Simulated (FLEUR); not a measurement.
**A series of single points on V**

System: V (1 atom in the cell).
Method: Kohn-Sham DFT of a periodic cell, PBE, all-electron, spin-polarised (FLEUR MaX-R8.1 (later development tree)).

The 7 runs differ only in the geometry, by an even scaling of the cell at fixed fractional positions. The structure derives from an entry of the Crystallography Open Database.

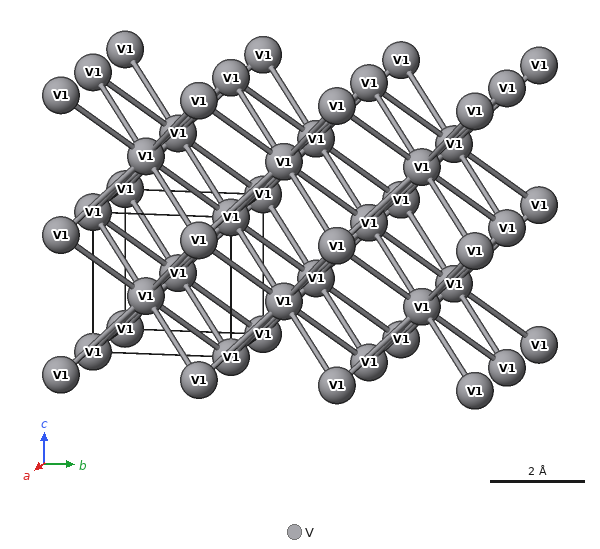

Figure 1. The structure of run 4 (ball-and-stick view of the cell 2 times as large as that of the calculation, set on its symmetry axes, repeated 2 × 3 × 2, seen slightly off an axis; atoms are numbered from 1 in the order of the input).

### Input of run 4
```
<?xml version="1.0" encoding="UTF-8" standalone="no"?>
<fleurInput fleurInputVersion="0.39">
   <comment>
      V                                                                                                   
   </comment>
   <calculationSetup>
      <cutoffs Kmax="4.36" Gmax="13.5" GmaxXC="13.5" numbands="0"/>
      <scfLoop itmax="60" minDistance="0.00001" maxIterBroyd="15" imix="Anderson" alpha="0.05" precondParam="0.0" spinf="2.0" sdNocoIR="T"/>
      <coreElectrons ctail="T" frcor="F" kcrel="0" coretail_lmax="0"/>
      <xcFunctional name="pbe" relativisticCorrections="F"/>
      <magnetism jspins="2"/>
      <soc l_soc="F" theta="0.0" phi="0.0" spav="F"/>
      <expertModes spex="0" secvar="F"/>
      <geometryOptimization l_f="T" forcealpha="1.0" forcemix="BFGS" epsdisp="0.0005" epsforce="0.0002"/>
      <ldaU l_linMix="F" mixParam="0.05" spinf="1.0"/>
   </calculationSetup>
   <cell>
      <bzIntegration valenceElectrons="13.0" mode="hist" fermiSmearingEnergy="0.00183747">
         <kPointListSelection listName="default-1"/>
         <!-- k-points included here -->
         <xi:include xmlns:xi="http://www.w3.org/2001/XInclude" href="kpts.xml"> </xi:include>
      </bzIntegration>
      <!-- symmetry operations included here -->
      <xi:include xmlns:xi="http://www.w3.org/2001/XInclude" href="sym.xml"> </xi:include>
      <bulkLattice scale="1.0">
         <bravaisMatrix>
            <row-1>   -2.8617067567880099     2.8617067567880099     2.8617067567880099</row-1>
            <row-2>    2.8617067567880099    -2.8617067567880099     2.8617067567880099</row-2>
            <row-3>    2.8617067567880099     2.8617067567880099    -2.8617067567880099</row-3>
         </bravaisMatrix>
      </bulkLattice>
   </cell>
   <atomSpecies>
      <species name="Vanadium (2.000" element="V" atomicNumber="23">
         <mtSphere radius="2.25" gridPoints="761" logIncrement="0.016"/>
         <atomicCutoffs lmax="9" lnonsphr="7"/>
         <electronConfig flipSpins="F">
            <coreConfig>(1s1/2) (2s1/2) (2p1/2) (2p3/2)</coreConfig>
            <valenceConfig>(3s1/2) (3p1/2) (3p3/2) (4s1/2) (3d3/2) (3d5/2)</valenceConfig>
            <stateOccupation state="(3d3/2)" spinUp="0.7" spinDown="0.5"/>
            <stateOccupation state="(3d5/2)" spinUp="1.8" spinDown="0.0"/>
         </electronConfig>
         <energyParameters s="4" p="4" d="3" f="4"/>
         <lo type="SCLO" l="0" n="3" eDeriv="0"/>
         <lo type="SCLO" l="1" n="3" eDeriv="0"/>
         <lo type="SCLO" l="1" n="3" eDeriv="1"/>
         <lo type="SCLO" l="2" n="3" eDeriv="2"/>
         <lo type="SCLO" l="3" n="4" eDeriv="2"/>
      </species>
   </atomSpecies>
   <atomGroups>
      <atomGroup species="Vanadium (2.000">
         <relPos label="                   1">.0000000000 .0000000000 .0000000000</relPos>
         <force calculate="T" relaxXYZ="TTT"/>
      </atomGroup>
   </atomGroups>
   <output dos="F" band="F" slice="F">
      <checks vchk="F" cdinf="F"/>
      <bandDOS minEnergy="-.5*Htr" maxEnergy="0.5*Htr" sigma="0.015" storeEVData="T"/>
      <vacuumDOS vacdos="F" integ="F" star="F" nstars="0" locx1="0.0" locy1="0.0" locx2="0.0" locy2="0.0" nstm="0" tworkf="0.0"/>
      <unfoldingBand unfoldBand="F" supercellX="1" supercellY="1" supercellZ="1"/>
      <plotting iplot="0" polar="F">
         <plot TwoD="T" vec1="  1.0  0.0  0.0" vec2="  0.0  1.0  0.0" vec3="  0.0  0.0  1.0" zero="  0.0  0.0  0.0" file="plot"/>
      </plotting>
      <chargeDensitySlicing numkpt="0" minEigenval="0.0" maxEigenval="0.0" nnne="0" pallst="F"/>
      <specialOutput eonly="F"/>
      <moessbauerParams electricFieldGradient="T" isomerShift="T" coreHyperfine="T" valenceHyperfine="T"/>
      <magneticCircularDichroism mcd="F" energyLo="-10.0" energyUp="0.0"/>
   </output>
  <!-- We include the file relax.xml here to enable relaxations (see documentation) -->
  <xi:include xmlns:xi="http://www.w3.org/2001/XInclude" href="relax.xml"> <xi:fallback/> </xi:include>
</fleurInput>
```

Command:
```bash
inpgen -f crystal.txt -profile fastHighL; fleur_MPI
```

Lattice vectors (Å) and fractional positions of run 4:
```
  -1.514350    1.514350    1.514350
   1.514350   -1.514350    1.514350
   1.514350    1.514350   -1.514350
V   0.000000  0.000000  0.000000
```

Run 3 has the same physical settings and fractional positions; its lattice vectors (Å) are:
```
  -1.504186    1.504186    1.504186
   1.504186   -1.504186    1.504186
   1.504186    1.504186   -1.504186
```

### Results, with one run withheld

| run | volume per atom (Å³) | free energy per atom, from the lowest run given (meV) |
| --- | --- | --- |
| 1 | 13.058 | 6.39 |
| 2 | 13.336 | 0.00 |
| 3 | 13.613 | ? |
| 4 | 13.891 | 6.89 |
| 5 | 14.169 | 18.95 |
| 6 | 14.447 | 36.04 |
| 7 | 14.725 | 57.71 |

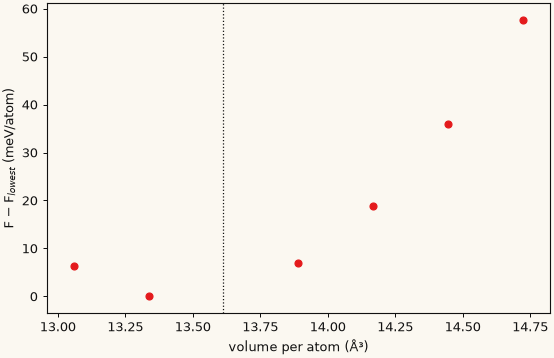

Figure 2. Free energy per atom of the runs given; the dotted line marks run 3.

What should run 3 give?

A cubic polynomial in V^(−2/3) (the Birch–Murnaghan form), fitted to the 6 runs given, misses them by at most 0.01 meV per atom. With x = V^(−2/3) − 0.17284 Å⁻², it reads F = 7.7733 − 4294.1 x + 5.504e+05 x² − 2.9185e+05 x³ (meV per atom). At run 3 it gives 0.38 meV per atom, and the run itself gives 0.42. The fit has its minimum at 13.457 Å³ per atom, where V d²F/dV² gives 181 GPa: the bulk modulus at this level, since symmetry fixes the shape and the positions.

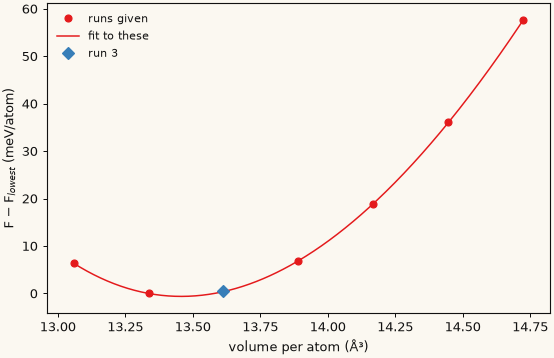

Figure 3. The fit and the withheld run.

### Output (run 3)
```
Welcome to FLEUR        (www.flapw.de)
      MaX-Release 8.1          (www.max-centre.eu)

 ========== k-point set info ==========
 Selected k-point list: default-1
 k-point list type: mesh
 12 x 12 x 12
 Number of k points: 72

 ------------Calculation Setup---------------------------
 Number of MPI-tasks      :            1
 Number of PE/node        :            1
 Number of OMP-threads    :            1
 Most efficient MPI parallelization for:
           1           2           3           4           6           8           9          12          18          24          36          72
 Additional eigenvalue parallelization possible
 Number of basis functions:          175
 Approximate size of matrices (H+S) per k-point:         0.000 GB
 --------------------------------------------------------

 Iteration:     1   Distance:      28.38989606 me/bohr^3

 Iteration:     2   Distance:      27.07365003 me/bohr^3

 Iteration:     3   Distance:      13.18562768 me/bohr^3

 Iteration:     4   Distance:      11.76712712 me/bohr^3

 Iteration:     5   Distance:       2.48470065 me/bohr^3

 Iteration:     6   Distance:       2.36821178 me/bohr^3

 Iteration:     7   Distance:       1.40474633 me/bohr^3

 Iteration:     8   Distance:       2.33689065 me/bohr^3

 Iteration:     9   Distance:       2.28713279 me/bohr^3

 Iteration:    10   Distance:       1.91246738 me/bohr^3

 Iteration:    11   Distance:       1.90557887 me/bohr^3

 Iteration:    12   Distance:       0.22529591 me/bohr^3

 Iteration:    13   Distance:       0.29078996 me/bohr^3

 Iteration:    14   Distance:       0.25404470 me/bohr^3

 Iteration:    15   Distance:       0.08232906 me/bohr^3

 Iteration:    16   Distance:       0.08095809 me/bohr^3

 Iteration:    17   Distance:       0.04179582 me/bohr^3

 Iteration:    18   Distance:       0.03340025 me/bohr^3

 Iteration:    19   Distance:       0.03176699 me/bohr^3

 Iteration:    20   Distance:       0.02956315 me/bohr^3

 Iteration:    21   Distance:       0.01814698 me/bohr^3

 Iteration:    22   Distance:       0.00387706 me/bohr^3

 Iteration:    23   Distance:       0.00106707 me/bohr^3

 Iteration:    24   Distance:       0.00133981 me/bohr^3

 Iteration:    25   Distance:       0.00031390 me/bohr^3

 Iteration:    26   Distance:       0.00010170 me/bohr^3

 Iteration:    27   Distance:       0.00003738 me/bohr^3

 Iteration:    28   Distance:       0.00000459 me/bohr^3

 ********************************************************************
 Run finished successfully
 Stop message:
   all done
 ********************************************************************
```

Wall-clock times: PBE equation of state (6 runs), 31 to 46 s each; PBE single point, 77 s. They ran on one thread of Arm Neoverse V1. Each time covers all that its run computed. The hosts were shared with other jobs.
